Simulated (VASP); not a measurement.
# Electron bands of Ta₂C

Ta₂C, trigonal, space group P3̄m1 (No. 164); a = 3.106 Å and c = 4.946 Å. The plot shows bands taken from an LDA calculation with spin–orbit coupling by VASP (10 × 10 × 6 k-points). Zero is the Fermi level.

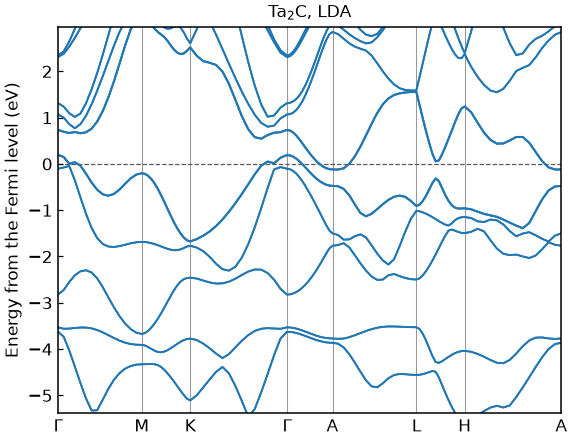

Two bands cross the Fermi level on these lines, each for both spins, so there is no gap. The bands overlap by only 0.31 eV, and LDA tends to make gaps too small, so the real material may have a small gap. The lowest of them runs from −1.67 eV at K to 0.19 eV at Γ. Another, higher up, runs from −0.12 eV between A and L (about 7 % of the way from A) to 3.19 eV at M.

Measured cost: 44 s on 4 MPI ranks of Intel Xeon 6975P-C (Granite Rapids), shared host (VASP, SCF and bands, LDA, spin-orbit, Ta2C, 3 atoms, k-mesh 10×10×6, cutoff 520 eV).
